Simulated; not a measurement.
# Charge state +1 of V_Rh in MgRh2O4 (Fd-3m), part 2 of 2

Aim: the structure, spin and electronic states of V_Rh in MgRh2O4 (Fd-3m) with charge +1. The model is a cell of 56 host atoms with 1 Rh taken out.

Plane-wave PAW DFT, PBEsol; relaxation and single points of a defect supercell at fixed charge in a uniform background.

So far: Set-up; Relaxation, PBEsol.

## Step 2: Relaxation, PBEsol (continued)

Level of this step: plane-wave PAW DFT, PBEsol; relaxation of all atoms of a defect supercell at fixed charge in a uniform background.

Relaxation path:

| step | energy less that of the first step (eV) | largest force component (eV/Å) |
| --- | --- | --- |
| 1 | 0.0000 | 3.3843 |
| 2 | -2.5025 | 1.1342 |
| 3 | -2.9168 | 0.5159 |
| 4 | -3.0003 | 0.0890 |
| 5 | -3.0060 | 0.0605 |
| 6 | -3.0072 | 0.0102 |
| 7 | -3.0072 | 0.0075 |
| 8 | -3.0073 | 0.0045 |
| 9 | -3.0073 | 0.0048 |
| 10 | -3.0072 | 0.0230 |
| 11 | -3.0074 | 0.0088 |
| 12 | -2.7338 | 0.5101 |
| 13 | -3.0075 | 0.0082 |
| 14 | -3.0060 | 0.0489 |
| 15 | -3.0078 | 0.0073 |
| 16 | -3.0009 | 0.0800 |
| 17 | -3.0079 | 0.0109 |
| 18 | -3.0081 | 0.0235 |
| 19 | -2.9991 | 0.1351 |
| 20 | -3.0087 | 0.0148 |
| 21 | -3.0089 | 0.0266 |
| 22 | -3.0090 | 0.0074 |

Relaxation steps 10, 12, 14, 16, 19 were tried and not accepted.

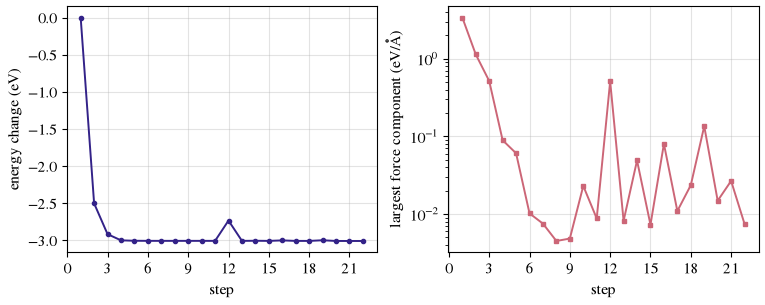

Energy and largest force along the relaxation.

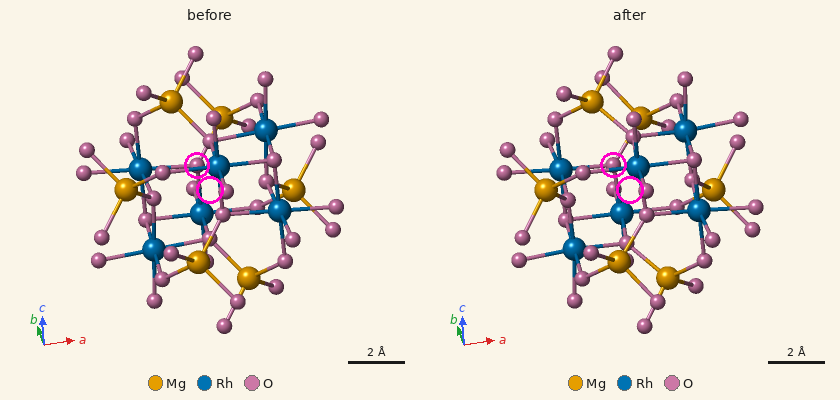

Before and after: the atoms that start within 5 Å of the centre. O32, which moves most, is ringed if it is among them. A ring with no atom in it marks the empty centre.

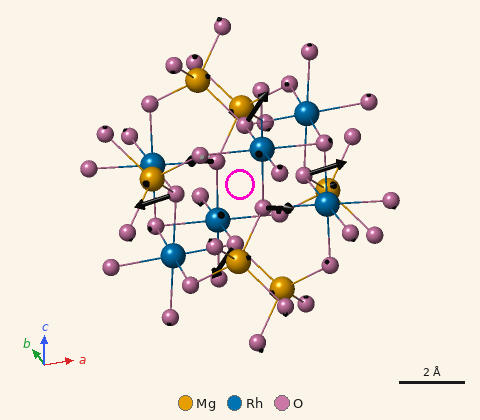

Displacements in the relaxation from the typed sites near the centre, exaggerated, the mean shift taken out; the longest in the cell stands for 0.26 Å. A ring marks the centre wherever it is empty.

The atoms that moved most (Å, from the sites as typed, ahead of the random displacement, the mean shift of all atoms taken out):

| atom | dx | dy | dz | length |
| --- | --- | --- | --- | --- |
| O32 | -0.100 | 0.228 | -0.085 | 0.264 |
| O36 | -0.100 | 0.085 | -0.228 | 0.263 |
| O41 | 0.100 | -0.224 | 0.082 | 0.259 |
| O44 | 0.099 | -0.082 | 0.224 | 0.258 |
| O54 | 0.208 | -0.097 | 0.096 | 0.249 |
| O28 | -0.201 | 0.096 | -0.095 | 0.242 |
| Mg3 | 0.011 | -0.035 | 0.035 | 0.050 |
| Rh10 | 0.000 | 0.035 | -0.035 | 0.049 |

The largest force component ends at 0.0074 eV/Å, within the tolerance of 0.02 eV/Å. The energy fell by 3.01 eV, counted from the randomly displaced start.

The atoms nearest to the centre after the run:

| atom | distance (Å) |
| --- | --- |
| O28 | 2.250 |
| O54 | 2.267 |
| O44 | 2.273 |
| O32 | 2.276 |
| O41 | 2.283 |
| O36 | 2.286 |
| Rh10 | 2.965 |
| Rh9 | 2.968 |
| Rh16 | 2.998 |
| Rh22 | 3.004 |
| Rh20 | 3.004 |
| Rh19 | 3.012 |

## Step 3: Single point on the relaxed structure

This run also reports how far each state near the gap is spread.

qp1.point/input.yaml reads:

```yaml
crystal:
  checkpoint: "../qp1.relax_smeared.run"
  host: checkpoint
total_charge: 1
basis:
  ecutwfc: 420
  xc_grid: 2
hamiltonian:
  xc: pbesol
kpoints:
  mp_grid: { grid: [1, 1, 1] }
scf:
  occupations: { method: fermi_dirac, width: 0.01 }
  max_iter: 60
output:
  forces: true
  eigenvalues: true
  charged_corrections:
    epsilon: 7.23
    static_epsilon: 10.77
    defect_position: [0.375, 0.125, 0.375]
  eigenstates: { localisation: true }
  populations: true
checkpoint:
  read: "../qp1.relax_smeared.run"
  write: "../qp1.point.run"
  compress: false
  write_wavefunctions: false
  write_every: 100000
```

The run is started by

```console
> dft run input.yaml --threads 4 --pin off --max-ram 6594MiB --backend cpu --events-out ev --progress --plain --runs-dir out
```

Numbers of over 12 decimals in the logs are rounded to 6 here.

The log of the run:

```text
[...]
crystal.checkpoint: the structure is that of <dir>, a `relax` run, at its step 22: its result, under pbesol at a charge of 1 e; 55 atoms read, 0 with a starting moment; crystal.structure_sha256 for this input is
[...]
Crystal: 55 atoms, lattice volume = 619.914 Å³
Basis set: ecut = 420 eV, 12149 PW (Γ), exchange–correlation on 120×120×120 points (8 copies of the dense FFT grid, shifted against one another)
Bands: 318, of which v1, the nominal top of the filled ones, is band 263 counted from 1 (262 counted from 0)
Symmetry: 1 space group operations
[...]
k-points: 1
[...]
Stability of the state it starts from, as read at its close in the unpolarized treatment: not read negative (Ritz values of 1 − χ₀K, real part plus size of imaginary part, from 1.1 to 1.1, by its mixing steps under no symmetry)
[...]
SCF iter   1: F=—  HF=-128324.783704 eV  |F-HF|=—  |Δ(HF+E_count)|=         —  Δρ=2.93e-6  dr2=6.96e-8  ethr=4.18e-11  ⟨swp⟩=3.0  Hψ=788  notcnv=0
[...]
SCF iter   2: F=-128324.783704 eV  HF=-128324.783704 eV  |F-HF|=4.11e-8  |Δ(HF+E_count)|=   1.02e-9  Δρ=3.02e-6  dr2=4.90e-8  ethr=1.32e-11  ⟨swp⟩=3.0  Hψ=807  notcnv=0
SCF 1 converged in 2 iterations: F = -128324.783704 eV  dr2 = 4.90e-8
[...]
SCF converged after 2 iterations
Free energy (F): -128324.783704 eV
[...]
Internal energy: -128324.767790 eV  (E = F + TS)
E sigma→0 (E₀):  -128324.775747 eV
Entropy (-TS):   -0.015914 eV (-0.289 meV/atom)
Fermi energy:    11.418668 eV
[...]
--- Forces (eV/Å), atoms counted from 1 ---
  atom   1  Mg    -0.00142557     0.00059689     0.00149501
  atom   2  Mg    -0.00064899    -0.00274148    -0.00064748
  [... 6 atoms left out ...]
  atom   9  Rh    -0.00662104    -0.00192947     0.00493559
  atom  10  Rh     0.00594034     0.00114393    -0.00099053
  [... 5 atoms left out ...]
  atom  16  Rh    -0.00147130    -0.00617485    -0.00743795
  [... 5 atoms left out ...]
  atom  22  Rh     0.00166966     0.00244343     0.00245668
  [... 5 atoms left out ...]
  atom  28  O     -0.00011298     0.00160051     0.00012582
  [... 3 atoms left out ...]
  atom  32  O      0.00054242    -0.00189958    -0.00383633
  [... 3 atoms left out ...]
  atom  36  O      0.00040605     0.00336961     0.00138658
  [... 4 atoms left out ...]
  atom  41  O     -0.00174279     0.00124420     0.00313314
  [... 2 atoms left out ...]
  atom  44  O     -0.00175456    -0.00287210    -0.00098781
  [... 9 atoms left out ...]
  atom  54  O     -0.00221249    -0.00103629     0.00155096
  [... 1 atom left out ...]
  max |Σ_I F_I| component: 4.49e-6 eV/Å
--- Charged-cell corrections in eV (Makov–Payne, q = +1.000 e, ε = 7.230 of the electrons, 10.770 with the ions) ---
[...]
E_corr1          = +0.331369  (monopole, q²α_M/2εL)
  F Makov-Payne    = n/a  (the rows are of the electrons' constant alone; dft place-levels tells what screens the charge)
[...]
--- Band table (eV) ---
[...]
--- Löwdin populations: 55 sites ---
  site symbol       q [e]
     0     Mg      8.3979
     1     Mg      8.3979
  [... 6 atoms left out ...]
     8     Rh     15.8509
     9     Rh     15.8480
  [... 5 atoms left out ...]
    15     Rh     15.8586
  [... 5 atoms left out ...]
    21     Rh     15.8593
  [... 5 atoms left out ...]
    27      O      6.7707
  [... 3 atoms left out ...]
    31      O      6.7593
  [... 3 atoms left out ...]
    35      O      6.7592
  [... 4 atoms left out ...]
    40      O      6.7596
  [... 2 atoms left out ...]
    43      O      6.7593
  [... 9 atoms left out ...]
    53      O      6.7715
  [... 1 atom left out ...]
  spilling = 0.004416 (of n_electrons = 526.000000)
```

It took 3.3 s on 4 threads of Arm Neoverse V2, shared host; peak memory 0.85 GiB.

States next to the filling edge at the first k-point, on the run's own zero (eigenstates.tsv). The participation number counts the atoms that a state is spread over, of 55; bands count from 0.

| spin | band | energy (eV) | occupation | participation | largest share on | share |
| --- | --- | --- | --- | --- | --- | --- |
| both | 257 | 11.226 | 2.00 | 23.7 | Rh18 | 0.09 |
| both | 258 | 11.337 | 2.00 | 15.5 | Rh21 | 0.14 |
| both | 259 | 11.354 | 2.00 | 15.9 | Rh21 | 0.12 |
| both | 260 | 11.355 | 2.00 | 17.0 | Rh13 | 0.16 |
| both | 261 | 11.366 | 1.99 | 14.0 | Rh12 | 0.15 |
| both | 262 | 11.398 | 1.77 | 18.3 | Rh13 | 0.13 |
| both | 263 | 11.438 | 0.25 | 18.9 | Rh10 | 0.09 |
| both | 264 | 11.810 | 0.00 | 16.4 | Rh10 | 0.08 |
| both | 265 | 12.496 | 0.00 | 29.5 | Rh18 | 0.06 |
| both | 266 | 12.507 | 0.00 | 27.6 | Rh15 | 0.09 |
| both | 267 | 12.645 | 0.00 | 31.2 | Rh9 | 0.07 |

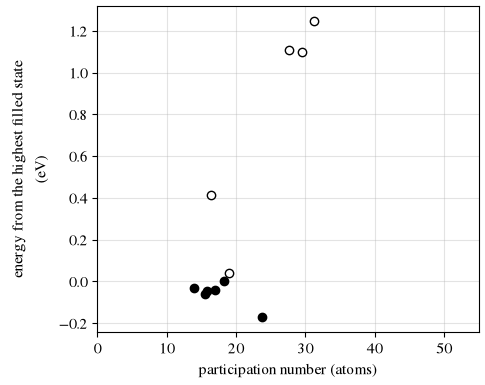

States next to the filling edge at the first k-point: energy against spread. Filled marks are occupied, open marks empty.

Valence electrons by atom (Löwdin), nearest atoms first, with the excess over far atoms of the same element, which can also hold differences between inequivalent host sites (the log counts sites from 0):

| atom | distance from the centre (Å) | electrons | excess |
| --- | --- | --- | --- |
| O28 | 2.25 | 6.771 | -0.034 |
| O54 | 2.27 | 6.771 | -0.034 |
| O44 | 2.27 | 6.759 | -0.046 |
| O32 | 2.28 | 6.759 | -0.046 |
| O41 | 2.28 | 6.760 | -0.045 |
| O36 | 2.29 | 6.759 | -0.046 |
| Rh10 | 2.97 | 15.848 | -0.144 |
| Rh9 | 2.97 | 15.851 | -0.141 |

From the caveats of place-levels on the PBEsol run of this state at the zone centre alone, each cut to its opening words:

- charge +1: how wide its charge is, is not read beside other atoms or cores, and a band state would take no correction
- charge +1: its only k-point is the zone centre, where a defect's energies can be off by tenths of an eV or more
- charge +1: its alignment with the host at atomic sites is doubtful: the mean over the far sites moves by +0.1070 eV from their farther parts to their nearer, more than [...]
- charge +1: its displacements don't fall off away from the defect: farther atoms stand 0.017 Å off the host's places

## Step 4: Summary of results

```yaml
charge: +1
total_moment: none, the run has no spin polarisation
energy_gained_in_the_first_finished_relaxation_of_this_state_as_set_up: 3.01 eV, from the randomly displaced start
largest_displacement_from_the_ideal_sites: 0.26 Å
atoms_nearest_to_the_centre: O 2.25, O 2.27, O 2.27, O 2.28, O 2.28, O 2.29 Å
states_at_the_filling_edge: filled in part
```

At charge +1 the cell relaxes by 3.01 eV from its start (a figure that depends in part on that start) in its first finished relaxation; after the last one (PBEsol) atoms stand up to 0.26 Å from the ideal sites. place-levels (PBEsol) holds charge +1 at 2 μB (lowest) and 0 μB (0.04 eV over the lowest), and puts (+1/0) at 0.00 eV (with band filling) above the valence top, with a gap of 1.05 eV. The energy fell by 3.009 eV from the randomly displaced start; against the sites as typed, O32 ends farthest off, by 0.26 Å, once the mean shift is taken out. Under PBEsol at the zone centre alone, some levels at the filling edge are filled in part, under a smearing of 0.01 eV. Fixed occupations did not converge here, and a width of 0.01 eV did. Keep in mind: sampling at the zone centre alone can move energies of charged and open-shell states by tenths of an eV or more in cells of this size; the images are only 8.5 Å apart; PBEsol makes the gap too small and tends to spread out bound carriers; spin–orbit coupling, which can matter with heavy atoms, is left out.

[Logs are printed without paths, hosts, clocks, repeated set-up lines and the standing remarks that a program may print on its own settings, such as how far it seeks lower states.]

[Hosts, paths, dates, database ids (printed as entryN), source tags and the programs' standing remarks are cut or masked in the printed files.]

[A defect's name tells the site on which it was built; relaxed atoms can leave that site.]

[For some hosts the program warned that the k-mesh of the response run may be too coarse for force constants and the static dielectric constant; such warnings are not shown here.]
